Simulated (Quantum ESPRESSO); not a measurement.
# Counting the atoms in a cell of FeClO

FeClO in the orthorhombic space group Pmmn, a = 3.279 Å, b = 3.740 Å and c = 7.954 Å. This is the relaxed structure, by vdW-DF2 in Quantum ESPRESSO.

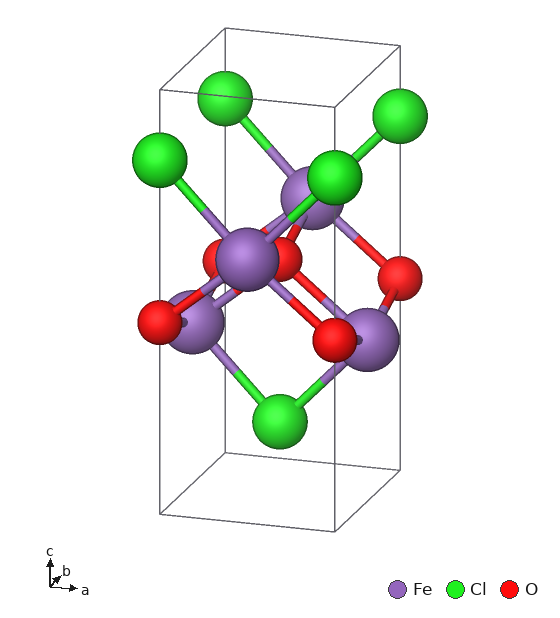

An atom on a face belongs half to this cell, one on an edge a quarter and one at a corner an eighth, since the neighbouring cells share it. That gives:

| element | place | drawn | share of each | atoms |
| --- | --- | --- | --- | --- |
| Fe | on a face | 4 | 1/2 | 2 |
| Cl | on an edge | 4 | 1/4 | 1 |
| Cl | inside | 1 | 1 | 1 |
| O | on an edge | 4 | 1/4 | 1 |
| O | inside | 1 | 1 | 1 |

So the cell holds 2 Fe, 2 Cl and 2 O, which is two formula units of FeClO.

Its volume is 97.55 Å³ and the atoms in it weigh 214.59 u, so the density is 214.59 × 1.6605 / 97.55 = 3.65 g/cm³.

Measured cost: 24 min on 4 MPI ranks of Arm Neoverse V1, shared host (Quantum ESPRESSO's pw.x, cell relaxation, rev-vdW-DF2, spin-polarised, FeClO, 6 atoms, k-mesh 6×6×4, cutoff 612.3 eV).

[This study's Quantum ESPRESSO runs used version 7.5.]
